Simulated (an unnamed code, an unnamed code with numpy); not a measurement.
# InP: electron conductivity mass against V/V0, fitted and tested on a withheld row

The database entry behind the starting cell differs from later determinations by our own check (0.1 to 0.3 % short, probably kX units), so it need not match the best structure at ambient conditions.

System: InP, 1 In and 1 P in the cell, space group F-43m. Cell as run: a = 4.176, b = 4.176, c = 4.176 Å, angles 60.0, 60.0, 60.0°, 2 atoms. From the study “InP: band edges against volume”.

Method: DFT r2SCAN, spin-orbit coupling, plane waves, PAW; PAW set soft_1 (unnamed code). Settings shared by all rows: cutoff 500 eV, 6×6×6 k-mesh. A parabola through the 5 volumes nearest rest with the conduction minimum at Γ gives dE_g/dlnV = -5.83 eV at V/V0 = 1, and the pressures give a bulk modulus of 69 GPa there, so the gap moves by 85 meV/GPa. Semilocal functionals usually give gaps that are too small, and light masses that are too light along with them.

Symmetry fixes shape and sites; hole masses are thermal values and scatter by a few per cent.

Results; the value marked ? is withheld:

```tsv
V/V0	electron conductivity mass (m_e)
0.88	0.1160
0.91	0.1050
0.94	0.0947
0.96	0.0876
0.98	0.0805
1	0.0734
1.02	?
1.04	0.0589
1.06	0.0516
```

Choose a law, fit it, and give the withheld electron conductivity mass (V/V0 = 1.02).

**Law.** The mass of a Γ valley follows the gap, which moves smoothly with u = ln(V/V0), so a parabola in u serves. In symbols, m* = c0 + c1 u + c2 u², with electron conductivity mass in m_e.

**Fit.** Least squares on 8 rows gives c0 = 0.073277, c1 = -0.358811 and c2 = -0.203407.

```tsv
V/V0	computed	fit	computed − fit
0.88	0.1160	0.11582	0.00018
0.91	0.1050	0.10531	-0.00031
0.94	0.0947	0.09470	0.00000
0.96	0.0876	0.08759	0.00001
0.98	0.0805	0.08044	0.00006
1	0.0734	0.07328	0.00012
1.04	0.0589	0.05889	0.00001
1.06	0.0516	0.05168	-0.00008
```

At V0 the mass is 0.0733 mₑ and changes by -4.9 % for each per cent of volume.

**Prediction.** At V/V0 = 1.02 the law predicts 0.06609 m_e. The computed value is 0.0661 m_e, within one unit of its last digit of the prediction. The row lies between fitted rows, so this is an interpolation. The miss is of the size of the rounding of the printed values.

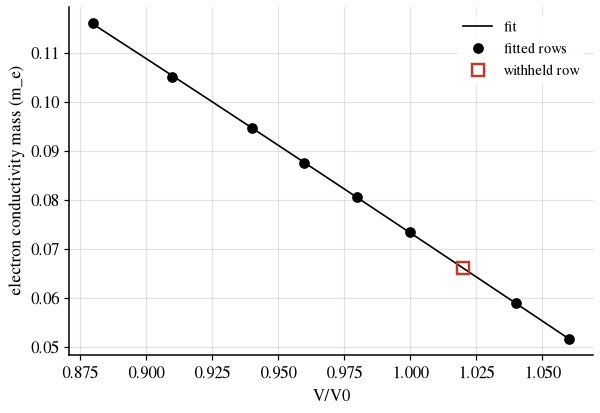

The rows, the fitted law and the withheld row.

Measured cost of this study's runs, whether or not they are used above (unnamed code, r2SCAN, spin-orbit, InP, 2 atoms, k-mesh 6×6×6, cutoff 500 eV), all on 4 threads of Intel Xeon at 2.70GHz, shared host:

| run | dense mesh | runs | wall time |
| --- | --- | --- | --- |
| SCF | – | 10 | 3.7 to 5.5 s each |
| cell relaxation | – | 2 | 13 to 18 s each |
| SCF, dense-mesh levels and bands, from a saved state | 12×12×12 | 9 | 14 to 18 s each |
| SCF and states at listed k-points, from a saved state | – | 9 | 15 to 24 s each |

Each time is that of one step. Some steps read the files of earlier runs, which need not all be listed here.

[Launcher and loader lines and one remark on files are left out of these logs.]

[Logs are printed without paths, hosts, clocks, repeated set-up lines and the standing remarks that a program may print on its own settings, such as how far it seeks lower states.]

[Hosts, paths, dates, database ids (printed as entryN), source tags and the programs' standing remarks are cut or masked in the printed files.]
